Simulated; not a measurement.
**Elastic-constant calculation, with input and output: LiPd**

- system: LiPd (P-6m2, 2 atoms in the cell)
- method: DFT, LDA, PAW with the program's default frozen-core files, scalar-relativistic; elastic constants from stresses of strained cells, no spin polarisation

The structure derives from an entry of the Crystallography Open Database. It belongs to a series of runs on one base structure; here: ions clamped, PAW files. Figures and captions count atoms from 1; the log counts them from 0 in places.

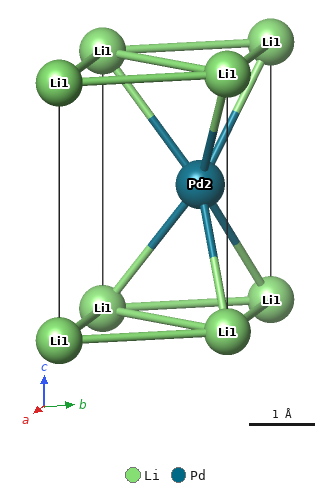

**Figure 1.** The structure (ball-and-stick view of the cell of the calculation, seen slightly off an axis; atoms are numbered from 1 in the order of the input). An atom can appear more than once, as a periodic image.

**Input file**
```yaml
crystal:
  lattice:
    - [2.71046404589, 0.0, 0.0]
    - [-1.35523202294, 2.34733071978, 0.0]
    - [0.0, 0.0, 4.07447647879]
  atoms:
    - { symbol: Li, position: [0.0, 0.0, 0.0] }
    - { symbol: Pd, position: [0.333333333333, 0.666666666667, 0.5] }
kpoints:
  mp_grid: { grid: [18, 18, 10] }
scf:
  occupations: { method: fermi_dirac, width: 0.1 }
hamiltonian:
  xc: lda
  pseudopotentials: { kind: paw }
elastic:
  mode: clamped_ion
  stencil: two_point
  amplitude: 0.005
```

Machine: 1 thread of Arm Neoverse V2, 24 GiB of memory available, shared host.

Launch command:
```bash
dft run input.yaml --threads 1 --pin off --max-ram 2560MiB --backend cpu --events-out ev --progress --plain --runs-dir out
```

**What the program printed**
```
Engine: dft, aarch64-unknown-linux-gnu
Pseudopotentials: kind: paw
Pseudopotential: Li, paw, valence charge 3, recommended cutoff 420 eV (normal), Li.paw
Pseudopotential: Pd, paw, valence charge 18, recommended cutoff 420 eV (normal), Pd.paw
Functional definition: SPW92
  exchange = slater_x
  correlation = pw_c
Crystal: 2 atoms, lattice volume = 25.923 Å³
Basis set: ecut = 420 eV, 523 PW (Γ)
Bands: 15, of which v1, the nominal top of the filled ones, is band 11 counted from 1 (10 counted from 0)
Symmetry: 12 space group operations
Space group: P-6m2 (ITA 187), of the structure as read, at distance tolerance 3.0e-5 Å
k-points: 222 of 3240 (time reversal used)
Non-local potential: Li, projectors of the file, l = 0: 3, l = 1: 2, l = 2: 1
Non-local potential: Pd, projectors of the file, l = 0: 2, l = 1: 2, l = 2: 2, l = 3: 1
PAW form: soft (Blöchl's): semilocal exchange-correlation on the pseudo side does not see the compensation charge
PAW frozen core: Pd, regenerated for the run's functional, and the local potential with it (the file was generated under x = pbe(κ = 0.804, μ = 0.2195149727645171), c = pbe(β = 0.06672455060314922))
PAW one-centre angular grid: Li, 110 points (default); XC on 64 Gauss nodes
PAW one-centre angular grid: Pd, 590 points (default); XC on 64 Gauss nodes
Initial density: superposition of atomic densities (neutral atoms: chi_scale 0, normalization atom), corrected by the library's trained network
Initial wavefunctions: pseudopotential atomic-orbital guess
Functional: x = slater, c = lda
SCF iter   1: F=—  HF=-7047.123583 eV  |F-HF|=—  |Δ(HF+E_count)|=         —  Δρ=1.10e-2  dr2=2.42e-2  ethr=1.77e-3  ⟨swp⟩=5.0  Hψ=17560  notcnv=0
preconditioner: auto → none  [metal: Δε(μ)=0.012 eV  Ē_g=10.719 eV  σ=0.100 eV  W_gap=0.03  n_scr=2 (ndim 8)  ℏωp=24.2 eV  f_vac=0.000  D(μ)=0.73/eV (n_scr^D=2)  sad-step TF]
SCF iter   2: F=—  HF=-7047.115382 eV  |F-HF|=—  |Δ(HF+E_count)|=   8.20e-3  Δρ=5.25e-3  dr2=5.43e-3  ethr=1.15e-4  ⟨swp⟩=1.4  Hψ=5216  notcnv=0
SCF iter   3: F=—  HF=-7047.113419 eV  |F-HF|=—  |Δ(HF+E_count)|=   1.96e-3  Δρ=4.94e-4  dr2=4.86e-5  ethr=2.58e-5  ⟨swp⟩=2.7  Hψ=4626  notcnv=0
SCF iter   4: F=—  HF=-7047.113412 eV  |F-HF|=—  |Δ(HF+E_count)|=   7.06e-6  Δρ=9.48e-5  dr2=1.61e-6  ethr=2.31e-7  ⟨swp⟩=2.3  Hψ=4439  notcnv=0
SCF iter   5: F=—  HF=-7047.113410 eV  |F-HF|=—  |Δ(HF+E_count)|=   2.04e-6  Δρ=1.09e-5  dr2=1.22e-8  ethr=7.69e-9  ⟨swp⟩=2.2  Hψ=4760  notcnv=0
SCF iter   6: F=—  HF=-7047.113410 eV  |F-HF|=—  |Δ(HF+E_count)|=   9.70e-9  Δρ=1.11e-6  dr2=1.17e-10  ethr=5.80e-11  ⟨swp⟩=2.6  Hψ=5778  notcnv=0
SCF iter   7: F=—  HF=-7047.113410 eV  |F-HF|=—  |Δ(HF+E_count)|=  4.27e-11  Δρ=1.14e-7  dr2=1.15e-12  ethr=5.55e-13 (applied; sched 1.00e-12)  ⟨swp⟩=2.6  Hψ=5781  notcnv=0
SCF iter   8: F=-7047.113410 eV  HF=-7047.113410 eV  |F-HF|=0.00e0  |Δ(HF+E_count)|=  1.82e-12  Δρ=1.47e-8  dr2=3.00e-14  ethr=1.00e-12  ⟨swp⟩=4.1  Hψ=10506  notcnv=0
SCF 1 converged in 8 iterations: F = -7047.113410 eV  dr2 = 3.00e-14
  greatest PAW one-centre occupation: 1.000 electrons in one spin orbital (limit 2), on the Li atom at site 0 (counted from 0), in its partial waves of l = 0
Crystal: 2 atoms, lattice volume = 25.794 Å³
Symmetry: 4 space group operations
k-points: 546 of 3240 (time reversal used)
Initial density: handed on by an earlier stage of this run
Initial wavefunctions: those handed on with the density
iter 1 solved again at ethr=3.48e-6 eV; its pass at ethr=3.10e-3 eV (dr2=7.31e-4 eV) is discarded
SCF iter   1: F=—  HF=-7047.113065 eV  |F-HF|=—  |Δ(HF+E_count)|=         —  Δρ=1.21e-3  dr2=6.36e-4  ethr=3.48e-6  ⟨swp⟩=2.1  Hψ=49341  notcnv=0  defer=3
preconditioner: auto → none  [metal: Δε(μ)=0.003 eV  Ē_g=10.792 eV  σ=0.100 eV  W_gap=0.01  n_scr=2 (ndim 8)  ℏωp=24.2 eV  f_vac=0.000  D(μ)=0.72/eV (n_scr^D=2)]
SCF iter   2: F=—  HF=-7047.112953 eV  |F-HF|=—  |Δ(HF+E_count)|=   1.13e-4  Δρ=3.94e-4  dr2=6.33e-5  ethr=3.03e-6  ⟨swp⟩=1.0  Hψ=8169  notcnv=0  defer=3
SCF iter   3: F=—  HF=-7047.112937 eV  |F-HF|=—  |Δ(HF+E_count)|=   1.59e-5  Δρ=1.23e-4  dr2=5.02e-6  ethr=3.02e-7  ⟨swp⟩=1.0  Hψ=8179  notcnv=0  defer=3
SCF iter   4: F=—  HF=-7047.112935 eV  |F-HF|=—  |Δ(HF+E_count)|=   1.59e-6  Δρ=2.37e-5  dr2=6.78e-8  ethr=2.39e-8  ⟨swp⟩=2.1  Hψ=10996  notcnv=0  defer=3
SCF iter   5: F=—  HF=-7047.112935 eV  |F-HF|=—  |Δ(HF+E_count)|=   5.43e-7  Δρ=4.35e-6  dr2=2.00e-9  ethr=3.23e-10  ⟨swp⟩=2.1  Hψ=13845  notcnv=0  defer=3
SCF iter   6: F=—  HF=-7047.112935 eV  |F-HF|=—  |Δ(HF+E_count)|=  3.87e-10  Δρ=6.54e-7  dr2=1.42e-10  ethr=9.54e-12  ⟨swp⟩=2.3  Hψ=10590  notcnv=0  defer=3
SCF iter   7: F=—  HF=-7047.112935 eV  |F-HF|=—  |Δ(HF+E_count)|=  2.18e-11  Δρ=1.44e-7  dr2=5.64e-12  ethr=6.78e-13 (applied; sched 1.00e-12)  ⟨swp⟩=1.0  Hψ=8254  notcnv=0  defer=12
SCF iter   8: F=-7047.112935 eV  HF=-7047.112935 eV  |F-HF|=1.82e-12  |Δ(HF+E_count)|=  9.09e-13  Δρ=2.06e-8  dr2=4.91e-14  ethr=1.00e-12  ⟨swp⟩=3.0  Hψ=30097  notcnv=0
SCF 2 converged in 8 iterations: F = -7047.112935 eV  dr2 = 4.91e-14
Crystal: 2 atoms, lattice volume = 26.053 Å³
iter 1 solved again at ethr=3.54e-10 eV; its pass at ethr=3.10e-3 eV (dr2=7.43e-8 eV) is discarded
SCF iter   1: F=—  HF=-7047.112961 eV  |F-HF|=—  |Δ(HF+E_count)|=         —  Δρ=7.19e-5  dr2=6.84e-8  ethr=3.54e-10  ⟨swp⟩=2.0  Hψ=49106  notcnv=0  defer=1
preconditioner: auto → none  [metal: Δε(μ)=0.014 eV  Ē_g=10.717 eV  σ=0.100 eV  W_gap=0.04  n_scr=2 (ndim 8)  ℏωp=24.1 eV  f_vac=0.000  D(μ)=0.71/eV (n_scr^D=2)]
SCF iter   2: F=—  HF=-7047.112961 eV  |F-HF|=—  |Δ(HF+E_count)|=   3.82e-7  Δρ=3.55e-5  dr2=1.04e-8  ethr=3.26e-10  ⟨swp⟩=2.5  Hψ=11926  notcnv=0  defer=1
SCF iter   3: F=—  HF=-7047.112961 eV  |F-HF|=—  |Δ(HF+E_count)|=   1.23e-7  Δρ=9.00e-6  dr2=6.18e-10  ethr=4.94e-11  ⟨swp⟩=1.0  Hψ=8168  notcnv=0  defer=1
SCF iter   4: F=—  HF=-7047.112961 eV  |F-HF|=—  |Δ(HF+E_count)|=   8.31e-9  Δρ=9.46e-7  dr2=6.50e-12  ethr=2.95e-12  ⟨swp⟩=1.9  Hψ=11044  notcnv=0  defer=1
SCF iter   5: F=-7047.112961 eV  HF=-7047.112961 eV  |F-HF|=9.09e-13  |Δ(HF+E_count)|=  9.46e-11  Δρ=4.08e-8  dr2=3.85e-14  ethr=1.00e-12  ⟨swp⟩=3.0  Hψ=30477  notcnv=0
SCF 3 converged in 5 iterations: F = -7047.112961 eV  dr2 = 3.85e-14
iter 1 solved again at ethr=2.29e-6 eV; its pass at ethr=3.10e-3 eV (dr2=4.82e-4 eV) is discarded
SCF iter   1: F=—  HF=-7047.113220 eV  |F-HF|=—  |Δ(HF+E_count)|=         —  Δρ=9.93e-4  dr2=5.04e-4  ethr=2.29e-6  ⟨swp⟩=2.0  Hψ=20157  notcnv=0
preconditioner: auto → none  [metal: Δε(μ)=0.015 eV  Ē_g=10.783 eV  σ=0.100 eV  W_gap=0.04  n_scr=2 (ndim 8)  ℏωp=24.2 eV  f_vac=0.000  D(μ)=0.71/eV (n_scr^D=2)]
SCF iter   2: F=—  HF=-7047.113131 eV  |F-HF|=—  |Δ(HF+E_count)|=   8.88e-5  Δρ=3.61e-4  dr2=6.59e-5  ethr=2.29e-6  ⟨swp⟩=1.0  Hψ=3319  notcnv=0
SCF iter   3: F=—  HF=-7047.113113 eV  |F-HF|=—  |Δ(HF+E_count)|=   1.78e-5  Δρ=1.16e-4  dr2=4.09e-6  ethr=3.14e-7  ⟨swp⟩=1.0  Hψ=3322  notcnv=0
SCF iter   4: F=—  HF=-7047.113112 eV  |F-HF|=—  |Δ(HF+E_count)|=   1.26e-6  Δρ=1.69e-5  dr2=4.07e-8  ethr=1.95e-8  ⟨swp⟩=2.1  Hψ=4533  notcnv=0
SCF iter   5: F=—  HF=-7047.113112 eV  |F-HF|=—  |Δ(HF+E_count)|=   7.07e-8  Δρ=3.87e-6  dr2=1.55e-9  ethr=1.94e-10  ⟨swp⟩=2.2  Hψ=5452  notcnv=0
SCF iter   6: F=—  HF=-7047.113112 eV  |F-HF|=—  |Δ(HF+E_count)|=  2.21e-10  Δρ=3.33e-7  dr2=2.48e-11  ethr=7.38e-12  ⟨swp⟩=2.9  Hψ=5499  notcnv=0
SCF iter   7: F=—  HF=-7047.113112 eV  |F-HF|=—  |Δ(HF+E_count)|=  1.82e-12  Δρ=5.05e-8  dr2=5.74e-13  ethr=1.18e-13 (applied; sched 1.00e-12)  ⟨swp⟩=2.0  Hψ=4549  notcnv=0  defer=11
SCF iter   8: F=-7047.113112 eV  HF=-7047.113112 eV  |F-HF|=0.00e0  |Δ(HF+E_count)|=  1.82e-12  Δρ=4.51e-9  dr2=5.44e-15  ethr=1.00e-12  ⟨swp⟩=4.0  Hψ=9864  notcnv=0
SCF 4 converged in 8 iterations: F = -7047.113112 eV  dr2 = 5.44e-15
iter 1 solved again at ethr=2.03e-10 eV; its pass at ethr=3.10e-3 eV (dr2=4.25e-8 eV) is discarded
SCF iter   1: F=—  HF=-7047.113117 eV  |F-HF|=—  |Δ(HF+E_count)|=         —  Δρ=7.18e-5  dr2=4.16e-8  ethr=2.03e-10  ⟨swp⟩=2.1  Hψ=20038  notcnv=0  defer=1
preconditioner: auto → none  [metal: Δε(μ)=0.006 eV  Ē_g=10.726 eV  σ=0.100 eV  W_gap=0.02  n_scr=2 (ndim 8)  ℏωp=24.1 eV  f_vac=0.000  D(μ)=0.72/eV (n_scr^D=2)]
SCF iter   2: F=—  HF=-7047.113118 eV  |F-HF|=—  |Δ(HF+E_count)|=   7.43e-7  Δρ=3.58e-5  dr2=1.03e-8  ethr=1.98e-10  ⟨swp⟩=1.0  Hψ=3319  notcnv=0  defer=1
SCF iter   3: F=—  HF=-7047.113118 eV  |F-HF|=—  |Δ(HF+E_count)|=   2.47e-7  Δρ=2.79e-6  dr2=5.15e-10  ethr=4.88e-11  ⟨swp⟩=1.0  Hψ=3319  notcnv=0  defer=1
SCF iter   4: F=—  HF=-7047.113118 eV  |F-HF|=—  |Δ(HF+E_count)|=  8.69e-10  Δρ=2.18e-7  dr2=1.54e-12  ethr=2.45e-12  ⟨swp⟩=2.3  Hψ=4925  notcnv=0  defer=1
SCF iter   5: F=-7047.113118 eV  HF=-7047.113118 eV  |F-HF|=1.82e-12  |Δ(HF+E_count)|=  4.55e-12  Δρ=2.67e-8  dr2=9.56e-14  ethr=1.00e-12  ⟨swp⟩=4.0  Hψ=10808  notcnv=0
SCF 5 converged in 5 iterations: F = -7047.113118 eV  dr2 = 9.56e-14
Symmetry: 2 space group operations
k-points: 866 of 3240 (time reversal used)
iter 1 solved again at ethr=2.02e-7 eV; its pass at ethr=3.10e-3 eV (dr2=4.24e-5 eV) is discarded
SCF iter   1: F=—  HF=-7047.113363 eV  |F-HF|=—  |Δ(HF+E_count)|=         —  Δρ=2.37e-4  dr2=6.95e-6  ethr=2.02e-7  ⟨swp⟩=2.0  Hψ=77095  notcnv=0  defer=1
preconditioner: auto → none  [metal: Δε(μ)=0.011 eV  Ē_g=10.758 eV  σ=0.100 eV  W_gap=0.03  n_scr=2 (ndim 8)  ℏωp=24.2 eV  f_vac=0.000  D(μ)=0.71/eV (n_scr^D=2)]
SCF iter   2: F=—  HF=-7047.113362 eV  |F-HF|=—  |Δ(HF+E_count)|=   1.08e-6  Δρ=1.10e-4  dr2=1.16e-6  ethr=3.31e-8  ⟨swp⟩=1.0  Hψ=12955  notcnv=0  defer=1
SCF iter   3: F=—  HF=-7047.113361 eV  |F-HF|=—  |Δ(HF+E_count)|=   1.13e-6  Δρ=1.05e-5  dr2=8.02e-9  ethr=5.51e-9  ⟨swp⟩=1.0  Hψ=12955  notcnv=0  defer=1
SCF iter   4: F=—  HF=-7047.113361 eV  |F-HF|=—  |Δ(HF+E_count)|=  7.71e-10  Δρ=5.89e-7  dr2=3.27e-11  ethr=3.82e-11  ⟨swp⟩=2.3  Hψ=16171  notcnv=0  defer=1
SCF iter   5: F=—  HF=-7047.113361 eV  |F-HF|=—  |Δ(HF+E_count)|=  1.82e-11  Δρ=1.77e-7  dr2=5.60e-12  ethr=1.56e-13 (applied; sched 1.00e-12)  ⟨swp⟩=2.0  Hψ=21630  notcnv=0  defer=36
SCF iter   6: F=—  HF=-7047.113361 eV  |F-HF|=—  |Δ(HF+E_count)|=  3.64e-12  Δρ=3.23e-8  dr2=1.26e-13  ethr=2.67e-14 (applied; sched 1.00e-12)  ⟨swp⟩=2.1  Hψ=17844  notcnv=0  defer=36
SCF iter   7: F=-7047.113361 eV  HF=-7047.113361 eV  |F-HF|=2.73e-12  |Δ(HF+E_count)|=  1.82e-12  Δρ=7.99e-9  dr2=2.75e-14  ethr=1.00e-12  ⟨swp⟩=4.0  Hψ=38152  notcnv=0
SCF 6 converged in 7 iterations: F = -7047.113361 eV  dr2 = 2.75e-14
iter 1 solved again at ethr=6.11e-12 eV; its pass at ethr=3.10e-3 eV (dr2=1.28e-9 eV) is discarded
SCF iter   1: F=—  HF=-7047.113361 eV  |F-HF|=—  |Δ(HF+E_count)|=         —  Δρ=2.50e-6  dr2=1.21e-9  ethr=6.11e-12  ⟨swp⟩=2.8  Hψ=80418  notcnv=0
SCF iter   2: F=—  HF=-7047.113361 eV  |F-HF|=—  |Δ(HF+E_count)|=  3.09e-10  Δρ=1.03e-6  dr2=1.36e-10  ethr=5.78e-12  ⟨swp⟩=2.3  Hψ=18228  notcnv=0
SCF iter   3: F=—  HF=-7047.113361 eV  |F-HF|=—  |Δ(HF+E_count)|=  3.64e-12  Δρ=2.85e-7  dr2=8.80e-12  ethr=6.46e-13 (applied; sched 1.00e-12)  ⟨swp⟩=1.4  Hψ=14639  notcnv=0  defer=8
SCF iter   4: F=—  HF=-7047.113361 eV  |F-HF|=—  |Δ(HF+E_count)|=  9.09e-13  Δρ=4.38e-8  dr2=2.54e-13  ethr=4.19e-14 (applied; sched 1.00e-12)  ⟨swp⟩=2.0  Hψ=17846  notcnv=0  defer=36
SCF iter   5: F=-7047.113361 eV  HF=-7047.113361 eV  |F-HF|=1.82e-12  |Δ(HF+E_count)|=  2.73e-12  Δρ=8.21e-9  dr2=3.39e-14  ethr=1.00e-12  ⟨swp⟩=4.0  Hψ=39492  notcnv=0
SCF 7 converged in 5 iterations: F = -7047.113361 eV  dr2 = 3.39e-14
SCF converged after 8 iterations
Free energy (F): -7047.113410 eV
Harris-Foulkes:  -7047.113410 eV  (|F-HF|=0.00e0)
Internal energy: -7047.091063 eV  (E = F + TS)
E sigma→0 (E₀):  -7047.102236 eV
Entropy (-TS):   -0.022348 eV (-11.174 meV/atom)
Fermi energy:    12.550477 eV
--- Per-component energies (eV) ---
  E_band       = -324.147939
  E_kinetic    = 539.075932
  E_local      = -2654.734453  (includes V_loc(G=0)·N_el)
  E_nonlocal   = 189.401043
  E_hartree    = 1086.508668
  E_xc         = -179.438362
  E_vxc        = -226.658570  (∫ρ·V_xc dr)
  E_paw        = -3641.692201  (= ΣΔE_a)
  E_vpaw       = -344.249444  (= ΣTr[D̂ρ^β])
  E_aug_tail   = 0.000220  (compensation charges beyond the density's cutoff)
  E_ewald      = -2386.892643
  E_core_change = 0.680734  (= ΣΔE_core)
  E_smearing   = -0.022348  (= −TS)
  E_closure    = -0.000000  (closes the sum)
  Σ components = -7047.113410   (vs F -7047.113410, Δ=0.00e0)
--- Forces (eV/Å), atoms counted from 1 ---
  atom   1  Li     0.00000000    -0.00000000    -0.00000000
  atom   2  Pd    -0.00000000     0.00000000     0.00000000
  max |Σ_I F_I| component: 1.97e-17 eV/Å
--- Stress (GPa, compression-positive) ---
        0.006847      -0.000000       0.000000
        0.000000       0.006847      -0.000000
        0.000000      -0.000000       0.001581
  P = ⅓ Tr σ = 0.0051 GPa (0.051 kbar)
--- Band table (eV; the first three rows and the last of 222) ---
  k-point 0: bands = ["-71.5673", "-37.3281", "-37.1721", "-37.1721", "-32.0014", "6.2661", "8.3717", "9.7365", "9.7365", "11.4398", "11.4398", "13.5993", "20.5839", "29.3749", "29.3749"]
  k-point 1: bands = ["-71.5673", "-37.3286", "-37.1720", "-37.1720", "-32.0008", "6.2980", "8.4215", "9.7379", "9.7379", "11.4345", "11.4345", "13.3092", "20.9907", "29.3818", "29.3818"]
  k-point 2: bands = ["-71.5673", "-37.3300", "-37.1720", "-37.1720", "-31.9990", "6.3801", "8.5814", "9.7417", "9.7417", "11.4204", "11.4204", "12.6003", "22.0464", "29.3807", "29.3807"]
  k-point 221: bands = ["-71.5160", "-37.4359", "-37.4344", "-37.2728", "-31.9407", "8.9742", "9.3765", "9.4024", "9.6360", "10.8045", "15.4952", "18.2279", "18.8990", "20.0477", "20.2923"]
--- Elastic constants: 3 strain directions × 2 members + reference (group order 12) ---
  dense FFT box of the reference and of every strained cell: 20×20×30
  strains applied: 11, 33, 23; error gains: componentwise 1.00 (the most a stress slope's error grows in a printed constant), spectral 1.41 (1 for all six strains in a standard setting)
  C = ∂σ_k/∂η_j (tension-positive GPa; Voigt order 11 22 33 23 13 12):
       228.733     89.614     45.449     -0.000      0.000     -0.000
        89.614    228.733     45.449      0.000     -0.000     -0.000
        45.448     45.448    146.084     -0.000      0.000     -0.000
        -0.000      0.000     -0.000     24.596     -0.000      0.000
         0.000     -0.000      0.000      0.000     24.596      0.000
         0.000      0.000      0.000     -0.000     -0.000     69.559
  reference stress σ⁰ (GPa):     -0.007     -0.007     -0.002      0.000     -0.000      0.000
  C* (energy form; C + prestress term) asymmetry max|C*_kj − C*_jk| = 4.786e-3 GPa — a small one proves nothing (zero by symmetry where the batch's group is 432, −43m or m−3m); a large one is finite-difference/SCF noise where every solve meets its electron count
  moduli (Voigt/Reuss/Hill, GPa): K = 107.17/98.84/103.01   G = 51.95/39.92/45.94   E = 119.98   ν = 0.306
  mechanically stable: yes (min eigenvalue of sym C = 24.60 GPa)
  strain η (Voigt 11):  stress-route row diagonal C_11 = 228.73 GPa, energy-path curvature d²(F+E_count+ΔE)/dδ²/Ω₀ = 228.68 GPa
         δ    σ_11 (GPa)             F (eV)   n_scf  n_hpsi   n_pw
    -5.000e-3      -1.1820       -7047.1129347       8  143400    523
     5.000e-3       1.1054       -7047.1129614       5  114647    526
  strain η (Voigt 33):  stress-route row diagonal C_33 = 146.08 GPa, energy-path curvature d²(F+E_count+ΔE)/dδ²/Ω₀ = 146.06 GPa
         δ    σ_33 (GPa)             F (eV)   n_scf  n_hpsi   n_pw
    -5.000e-3      -0.7403       -7047.1131119       8   58303    523
     5.000e-3       0.7206       -7047.1131180       5   44011    524
  strain η (Voigt 23):  stress-route row diagonal C_44 = 24.60 GPa, energy-path curvature d²(F+E_count+ΔE)/dδ²/Ω₀ = 24.60 GPa
         δ    σ_23 (GPa)             F (eV)   n_scf  n_hpsi   n_pw
    -5.000e-3      -0.1230       -7047.1133607       7  202999    523
     5.000e-3       0.1230       -7047.1133607       5  176810    523
```

**File elastic.tsv**
```
# convention: tension-positive GPa; Voigt order 11 22 33 23 13 12; engineering shear strains; stresses and constants hold the Pulay correction, whose part of sigma0, of c and of each member's stress the lines and columns named pulay_correction_..._gpa give (of
# sigma0_gpa = -6.8473611003e-3 -6.8473611003e-3 -1.5809973483e-3 7.4115557858e-16 -7.4115557858e-16 5.5586668393e-16
# pulay_correction_sigma0_gpa = -1.9544699456e-2 -1.9544699456e-2 -1.8342826048e-2 -1.6963704954e-20 -6.1634794666e-19 -7.2378474470e-19
# c_energy_asymmetry_gpa = 4.7859487666e-3
# group_order = 12
# error_gain_componentwise = 1.0000000000e0	error_gain_spectral = 1.4142135624e0
# k_voigt_gpa = 1.0717459629e2	k_reuss_gpa = 9.8838686651e1	k_hill_gpa = 1.0300664147e2
# g_voigt_gpa = 5.1952708679e1	g_reuss_gpa = 3.9922309101e1	g_hill_gpa = 4.5937508890e1
# youngs_gpa = 1.1997724960e2	poisson = 3.0587457292e-1
# min_eigenvalue_gpa = 2.4595578872e1	stable = true
# k	c_k1_gpa	c_k2_gpa	c_k3_gpa	c_k4_gpa	c_k5_gpa	c_k6_gpa	c_energy_k1_gpa	c_energy_k2_gpa	c_energy_k3_gpa	c_energy_k4_gpa	c_energy_k5_gpa	c_energy_k6_gpa	pulay_correction_c_k1_gpa	pulay_correction_c_k2_gpa	pulay_correction_c_k3_gpa	pulay_correction_c_k4_gpa	pu
```

**Key numbers**

| quantity | value |
| --- | --- |
| outcome | converged |
| space group (tolerance 0.01 Å) | P-6m2 (187) |
| electrons treated | 21 |
| free energy | −7047.1134 eV |
| Fermi energy | 12.550 eV |
| pressure | 0.01 GPa |
| largest force (length of the vector) | under 0.001 eV/Å |
| wall time | 85 s |
| peak memory | 0.65 GiB |
